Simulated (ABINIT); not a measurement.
**SnSe2 (P-3m1): bands and cutoff in G0W0 with ABINIT**

Wanted: a converged G0W0 gap of SnSe2 (P-3m1), or an estimate of the limit.

Calculated with ABINIT 10.8.3; PBE and many-body steps on it, plane waves.

## Step 1: The starting structure

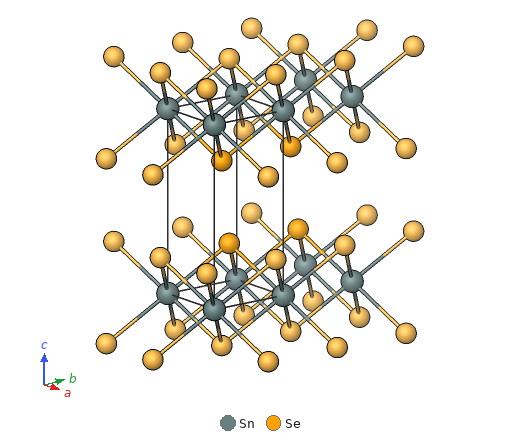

The cell as given, slightly off an axis (tin teal, selenium orange). 1×2×1 cells are drawn. Some periodic images of atoms are drawn too.

The cell and positions come from the Crystallography Open Database and are kept as given unless a step says otherwise.

## Step 2: Empty states on the mesh, 3×3×2 mesh, 591 bands

This step: ABINIT 10.8.3; DFT, PBE, plane waves, norm-conserving pseudopotentials.

The sums over transitions need many empty states on a uniform mesh; this step solves for them.

The input, run.abi:

```
acell 3*1.0 Angstrom
rprim 
  3.810999999987 0.000000000003 0.000000000000
  -1.905499999996 3.300422813810 0.000000000000
  0.000000000000 0.000000000000 6.136000000000
ntypat 2
znucl 50 34
natom 3
typat 1 2 2
xred 
  0.000000000000 0.000000000000 0.000000000000
  0.333333333333 0.666666666667 0.249000000000
  0.666666666667 0.333333333333 0.751000000000
pp_dirpath "pseudos"
pseudos "Sn.upf, Se.upf"
ecut 48
ngkpt 3 3 2
nshiftk 1
shiftk 0 0 0
kptopt 1
chksymbreak 0
iscf -2
irdden 1
istwfk *1
nband 591
nbdbuf 52
tolwfr 1e-09
nstep 60
prtvol 0
indata_prefix "in"
outdata_prefix "out"
tmpdata_prefix "tmp"
```

Started as:

```console
> OMP_NUM_THREADS=1 mpirun -n 6 abinit run.abi > log
```

Numbers of over 12 decimals in the logs are rounded to 6 here.

The program printed:

```text
.Version 10.8.3 of ABINIT. v10.8.2 released Aug 2026.

 Symmetries : space group P-3 m 1 (#164); Bravais hP (primitive hexag.)
[... echo of the input left out ...]
== DATASET  1 ==================================================================
-   mpi_nproc: 6, omp_nthreads: 1 (-1 if OMP is not activated)

--- !DatasetInfo
iteration_state: {dtset: 1, }
dimensions: {natom: 3, nkpt: 6, mband: 591, nsppol: 1, nspinor: 1, nspden: 1, mpw: 8305, }
cutoff_energies: {ecut:  48.0, pawecutdg:  -1.0, }
[...]
7.51956    7.52089    7.52090    7.53888    7.53889    7.55431    7.55433    7.55912
   7.56227    7.56228    7.58135    7.61640    7.61669    7.61862    7.61919    7.63282
   7.68482    7.69090    7.69282    7.69477    7.69731    7.70338    7.72238
 prteigrs : prtvol=0 or 1, do not print more k-points.

== END DATASET(S) ==============================================================
================================================================================

 -outvars: echo values of variables after computation  --------
            nband         591
             nkpt           6
          spgroup         164
 [... the other variables as echoed above ...]

 Calculation completed.
```

The job ended after 6.2 min (6 MPI ranks of Arm Neoverse V2, shared host; peak memory 1.2 GiB; 37 min of CPU time).

This step gave:

```
gap                                                           : 1.100 eV
k of the valence top                                          : 0, 0, 0
k of the conduction bottom                                    : 0, 0, 0
least direct gap                                              : 1.100 eV
k points computed                                             : 6
lowest point of the top converged band, above the valence top : 189.6552 eV
```

On this mesh the gap is 1.100 eV.

The density comes from a self-consistent run that is not shown.

## Step 3: Screening, 3×3×2 mesh, 135 bands, screening to 93.3 eV

The RPA dielectric matrix is built and inverted for each q.

This step: RPA screening on PBE, plane waves, norm-conserving pseudopotentials.

Changes to run.abi since step 2:

```diff
@@ -21,10 +21,11 @@
 chksymbreak 0
-iscf -2
-irdden 1
 istwfk *1
-nband 591
-nbdbuf 52
-tolwfr 1e-09
-nstep 60
-prtvol 0
+occopt 1
+irdwfk 1
+optdriver 3
+nband 135
+ecuteps 3.43
+inclvkb 2
+awtr 1
+symchi 1
 indata_prefix "in"
```

Started as:

```console
> OMP_NUM_THREADS=1 mpirun -n 8 abinit run.abi > log
```

The program printed:

```text
.Version 10.8.3 of ABINIT. v10.8.2 released Aug 2026.

 Symmetries : space group P-3 m 1 (#164); Bravais hP (primitive hexag.)
[... echo of the input left out ...]
== DATASET  1 ==================================================================
-   mpi_nproc: 8, omp_nthreads: 1 (-1 if OMP is not activated)

--- !DatasetInfo
iteration_state: {dtset: 1, }
dimensions: {natom: 3, nkpt: 6, mband: 135, nsppol: 1, nspinor: 1, nspden: 1, mpw: 8305, }
cutoff_energies: {ecut:  48.0, pawecutdg:  -1.0, }
electrons: {nelect:   7.00000000E+01, charge:   0.00000000E+00, occopt:   1.00000000E+00, tsmear:   1.00000000E-02, }

 SCREENING: Calculation of the susceptibility and dielectric matrices

 Based on a program developped by R.W. Godby, V. Olevano, G. Onida, and L. Reining.
 Incorporated in ABINIT by V. Olevano, G.-M. Rignanese, and M. Torrent.
.Using double precision arithmetic ; gwpc =  8

[... cell and pseudopotentials left out ...]
--------------------------------------------------------------------------------

 ==== K-mesh for the wavefunctions ====
 Number of points in the irreducible wedge :     6
[... list of points left out ...]
 Together with 12 symmetry operations and time-reversal symmetry
 yields    18 points in the full Brillouin Zone.

 ==== Q-mesh for the screening function ====
 Number of points in the irreducible wedge :     6
[... list of points left out ...]
 Together with 12 symmetry operations and time-reversal symmetry
 yields    18 points in the full Brillouin Zone.

 setmesh: FFT mesh size selected  =    25x   25x   45
          total number of points  =        28125

 vcoul_init : cutoff-mode = AUXILIARY_FUNCTION
 q-points for optical limit:   1
     1)      0.000010    0.000020    0.000030

- screening: taking advantage of time-reversal symmetry
- Maximum band index for partially occupied states nbvw = 35
- Remaining bands to be divided among processors   nbcw = 100
- Number of bands treated by each node ~12

 Number of electrons calculated from density =   70.0000; Expected =   70.0000
 average of density, n =  0.134403
 r_s =    1.2111
 omega_plasma =   35.3638 [eV]

 calculating chi0 at frequencies [eV] :
  1    0.000000E+00    0.000000E+00
  2    0.000000E+00    3.536384E+01

--------------------------------------------------------------------------------
  q-point number  1        q = ( 0.000000, 0.000000, 0.000000) [r.l.u.]
--------------------------------------------------------------------------------
[... chi0 elements left out ...]
 For q-point:  0.000010 0.000020 0.000030
  dielectric constant =  19.5522
  dielectric constant without local fields =  22.2715

  Average fulfillment of the sum rule on Im[epsilon] for q-point    1 :     37.49  [%]
[... wings left out ...]
  q-point number  2        q = ( 0.333333, 0.000000, 0.000000) [r.l.u.]
--------------------------------------------------------------------------------
[... chi0 elements left out ...]
  Average fulfillment of the sum rule on Im[epsilon] for q-point    2 :     40.24  [%]

 [... 4 further q-points ...]
```

Wall time 24 s (8 MPI ranks); peak memory 2 GiB; 3.1 min of CPU time.

Numbers from this step:

* ε∞ with local fields, on this mesh, along the program's q direction: 19.55
* the same without local fields: 22.27
* plasma frequency: 35.36 eV
* plane waves in the screening matrix: 147

Local fields lower ε∞ by 12 %. On a Γ-centred mesh this coarse the value itself is usually too large, while a short band sum pulls it down.

## Step 4: 135 bands, 93.3 eV

The self-energy is evaluated for the states that the input lists, and the levels follow from it, in one-shot runs by the linearised quasiparticle equation.

This step: G0W0 on PBE, plane waves, norm-conserving pseudopotentials.

Changes to run.abi since step 3:

```diff
@@ -24,8 +24,17 @@
 irdwfk 1
-optdriver 3
+optdriver 4
 nband 135
+gwcalctyp 0
+ecutsigx 48
+symsigma 1
+nkptgw 2
+kptgw 
+  0.0000000000 0.0000000000 0.0000000000
+  0.0000000000 0.0000000000 0.5000000000
+bdgw 
+  33 37
+  34 37
 ecuteps 3.43
-inclvkb 2
-awtr 1
-symchi 1
+irdscr 1
+ppmodel 1
 indata_prefix "in"
```

The program printed:

```text
.Version 10.8.3 of ABINIT. v10.8.2 released Aug 2026.

 Symmetries : space group P-3 m 1 (#164); Bravais hP (primitive hexag.)
[... echo of the input left out ...]
== DATASET  1 ==================================================================
-   mpi_nproc: 8, omp_nthreads: 1 (-1 if OMP is not activated)

--- !DatasetInfo
iteration_state: {dtset: 1, }
dimensions: {natom: 3, nkpt: 6, mband: 135, nsppol: 1, nspinor: 1, nspden: 1, mpw: 8305, }
cutoff_energies: {ecut:  48.0, pawecutdg:  -1.0, }
electrons: {nelect:   7.00000000E+01, charge:   0.00000000E+00, occopt:   1.00000000E+00, tsmear:   1.00000000E-02, }

 SIGMA: Calculation of the GW corrections

 Based on a program developped by R.W. Godby, V. Olevano, G. Onida, and L. Reining.
 Incorporated in ABINIT by V. Olevano, G.-M. Rignanese, and M. Torrent.
.Using double precision arithmetic ; gwpc =  8

[... cell and pseudopotentials left out ...]
--------------------------------------------------------------------------------

 ==== K-mesh for the wavefunctions ====
 Number of points in the irreducible wedge :     6
[... list of points left out ...]
 Together with 12 symmetry operations and time-reversal symmetry
 yields    18 points in the full Brillouin Zone.

 ==== Q-mesh for screening function ====
 Number of points in the irreducible wedge :     6
[... list of points left out ...]
 Together with 12 symmetry operations and time-reversal symmetry
 yields    18 points in the full Brillouin Zone.

 vcoul_init : cutoff-mode = AUXILIARY_FUNCTION
 q-points for optical limit:   1
     1)      0.000010    0.000020    0.000030
 setmesh: FFT mesh size selected  =    40x   40x   75
          total number of points  =       120000

 Number of electrons calculated from density =   70.0000; Expected =   70.0000
 average of density, n =  0.134403
 r_s =    1.2111
 omega_plasma =   35.3638 [eV]

 === KS Band Gaps ===
  >>>> For spin  1
   Minimum direct gap =   1.0998 [eV], located at k-point      :   0.0000  0.0000  0.0000
   Fundamental gap    =   1.0998 [eV], Top of valence bands at :   0.0000  0.0000  0.0000
                                       Bottom of conduction at :   0.0000  0.0000  0.0000
 SIGMA fundamental parameters:
 PLASMON POLE MODEL  1
 number of plane-waves for SigmaX                 8305
 number of plane-waves for SigmaC and W            147
 number of plane-waves for wavefunctions          8305
 number of bands                                   135
 number of independent spin polarizations            1
 number of spinorial components                      1
 number of k-points in IBZ                           6
 number of q-points in IBZ                           6
 number of symmetry operations                      12
 number of k-points in BZ                           18
 number of q-points in BZ                           18
 number of frequencies for dSigma/dE                 9
 frequency step for dSigma/dE [eV]                0.25
 number of omega for Sigma on real axis              0
 max omega for Sigma on real axis  [eV]           0.00
 zcut for avoiding poles [eV]                     0.10

 EPSILON^-1 parameters (SCR file):
 dimension of the eps^-1 matrix on file            147
 dimension of the eps^-1 matrix used               147
 number of plane-waves for wavefunctions          8305
 number of bands                                   135
 number of q-points in IBZ                           6
 number of frequencies                               2
 number of real frequencies                          1
 number of imag frequencies                          1

 matrix elements of self-energy operator (all in [eV])

 Perturbative Calculation

--- !SelfEnergy_ee
iteration_state: {dtset: 1, }
kpoint     : [   0.000,    0.000,    0.000, ]
spin       : 1
KS_gap     :    1.100
QP_gap     :    1.662
Delta_QP_KS:    0.562
data: !SigmaeeData |
     Band     E0 <VxcDFT>   SigX SigC(E0)      Z dSigC/dE  Sig(E)    E-E0       E
       33   5.249 -14.622 -16.811   2.070   0.790  -0.266 -14.717  -0.095   5.155
       34   5.249 -14.622 -16.811   2.070   0.790  -0.266 -14.717  -0.095   5.155
       35   5.637 -14.683 -16.739   1.962   0.792  -0.262 -14.757  -0.074   5.563
       36   6.737 -13.871 -10.050  -3.219   0.809  -0.236 -13.383   0.488   7.224
       37   8.603 -11.502  -7.047  -4.072   0.813  -0.230 -11.191   0.311   8.914

--- !SelfEnergy_ee
iteration_state: {dtset: 1, }
kpoint     : [   0.000,    0.000,    0.500, ]
spin       : 1
KS_gap     :    2.690
QP_gap     :    3.422
Delta_QP_KS:    0.731
data: !SigmaeeData |
     Band     E0 <VxcDFT>   SigX SigC(E0)      Z dSigC/dE  Sig(E)    E-E0       E
       34   5.402 -14.775 -16.912   2.038   0.791  -0.264 -14.853  -0.078   5.324
       35   5.402 -14.775 -16.912   2.038   0.791  -0.264 -14.853  -0.078   5.324
       36   8.093 -14.652 -10.441  -3.397   0.802  -0.246 -13.999   0.653   8.746
       37   8.570 -11.761  -7.309  -4.064   0.814  -0.229 -11.445   0.316   8.886

== END DATASET(S) ==============================================================
================================================================================

 -outvars: echo values of variables after computation  --------
           etotal      0.0000000000E+00
            nband         135
             nkpt           6
          spgroup         164
 [... the other variables as echoed above ...]

 Calculation completed.
```

The job ended after 4.5 s (8 MPI ranks; peak memory 1.5 GiB; 35 s of CPU time).

Numbers from this step:

```
G0W0 gap on the points computed              : 1.661 eV
starting gap on the mesh                     : 1.100 eV
k of the valence top                         : 0, 0, 0
k of the conduction bottom                   : 0, 0, 0
Z at the valence top                         : 0.792
Z at the conduction bottom                   : 0.809
least direct G0W0 gap on the computed points : 1.661 eV
```

The gap on the mesh goes from 1.10 eV to 1.66 eV, a correction of +0.56 eV.

## Step 5: Screening, 3×3×2 mesh, 187 bands, screening to 123.5 eV

This step: RPA screening on PBE, plane waves, norm-conserving pseudopotentials.

Changes to run.abi since step 4:

```diff
@@ -24,17 +24,8 @@
 irdwfk 1
-optdriver 4
-nband 135
-gwcalctyp 0
-ecutsigx 48
-symsigma 1
-nkptgw 2
-kptgw 
-  0.0000000000 0.0000000000 0.0000000000
-  0.0000000000 0.0000000000 0.5000000000
-bdgw 
-  33 37
-  34 37
-ecuteps 3.43
-irdscr 1
-ppmodel 1
+optdriver 3
+nband 187
+ecuteps 4.54
+inclvkb 2
+awtr 1
+symchi 1
 indata_prefix "in"
```

The program printed:

```text
.Version 10.8.3 of ABINIT. v10.8.2 released Aug 2026.

 Symmetries : space group P-3 m 1 (#164); Bravais hP (primitive hexag.)
[... echo of the input left out ...]
== DATASET  1 ==================================================================
-   mpi_nproc: 8, omp_nthreads: 1 (-1 if OMP is not activated)

--- !DatasetInfo
iteration_state: {dtset: 1, }
dimensions: {natom: 3, nkpt: 6, mband: 187, nsppol: 1, nspinor: 1, nspden: 1, mpw: 8305, }
cutoff_energies: {ecut:  48.0, pawecutdg:  -1.0, }
electrons: {nelect:   7.00000000E+01, charge:   0.00000000E+00, occopt:   1.00000000E+00, tsmear:   1.00000000E-02, }

 SCREENING: Calculation of the susceptibility and dielectric matrices

 Based on a program developped by R.W. Godby, V. Olevano, G. Onida, and L. Reining.
 Incorporated in ABINIT by V. Olevano, G.-M. Rignanese, and M. Torrent.
.Using double precision arithmetic ; gwpc =  8

[... cell and pseudopotentials left out ...]
--------------------------------------------------------------------------------

 ==== K-mesh for the wavefunctions ====
 Number of points in the irreducible wedge :     6
[... list of points left out ...]
 Together with 12 symmetry operations and time-reversal symmetry
 yields    18 points in the full Brillouin Zone.

 ==== Q-mesh for the screening function ====
 Number of points in the irreducible wedge :     6
[... list of points left out ...]
 Together with 12 symmetry operations and time-reversal symmetry
 yields    18 points in the full Brillouin Zone.

 setmesh: FFT mesh size selected  =    25x   25x   48
          total number of points  =        30000

 vcoul_init : cutoff-mode = AUXILIARY_FUNCTION
 q-points for optical limit:   1
     1)      0.000010    0.000020    0.000030

- screening: taking advantage of time-reversal symmetry
- Maximum band index for partially occupied states nbvw = 35
- Remaining bands to be divided among processors   nbcw = 152
- Number of bands treated by each node ~19

 Number of electrons calculated from density =   70.0000; Expected =   70.0000
 average of density, n =  0.134403
 r_s =    1.2111
 omega_plasma =   35.3638 [eV]

 calculating chi0 at frequencies [eV] :
  1    0.000000E+00    0.000000E+00
  2    0.000000E+00    3.536384E+01

--------------------------------------------------------------------------------
  q-point number  1        q = ( 0.000000, 0.000000, 0.000000) [r.l.u.]
--------------------------------------------------------------------------------
[... chi0 elements left out ...]
 For q-point:  0.000010 0.000020 0.000030
  dielectric constant =  19.5587
  dielectric constant without local fields =  22.2810

  Average fulfillment of the sum rule on Im[epsilon] for q-point    1 :     45.56  [%]
[... wings left out ...]
  q-point number  2        q = ( 0.333333, 0.000000, 0.000000) [r.l.u.]
--------------------------------------------------------------------------------
[... chi0 elements left out ...]
  Average fulfillment of the sum rule on Im[epsilon] for q-point    2 :     48.34  [%]

 [... 4 further q-points ...]
```

It took 37 s on 8 MPI ranks; peak memory 2.3 GiB.

This step gave:

```
ε∞ with local fields, on this mesh, along the program's q direction : 19.56
the same without local fields                                       : 22.28
plasma frequency                                                    : 35.36 eV
plane waves in the screening matrix                                 : 245
```

[end of part 1 of 2]

[Paths, hosts, dates, memory and timing lines, banners, echoed tables and standing remarks are left out of the program output.]

[Logs are printed without paths, hosts, clocks, repeated set-up lines and the standing remarks that a program may print on its own settings, such as how far it seeks lower states.]

[Runs of the session that timed out or met a known fault of the program may be left out.]

[Hosts, paths, dates, database ids (printed as entryN), source tags and the programs' standing remarks are cut or masked in the printed files.]

[G0W0 gaps are taken among the corrected bands and points alone; a level outside them can change the order at an edge.]

[Where the unnamed code stands beside ABINIT at settings called matched, ABINIT's density can come from a denser mesh and the files from another edition; pairs whose starting gaps differed by over 0.03 eV were left out, so agreement reads better than it is.]
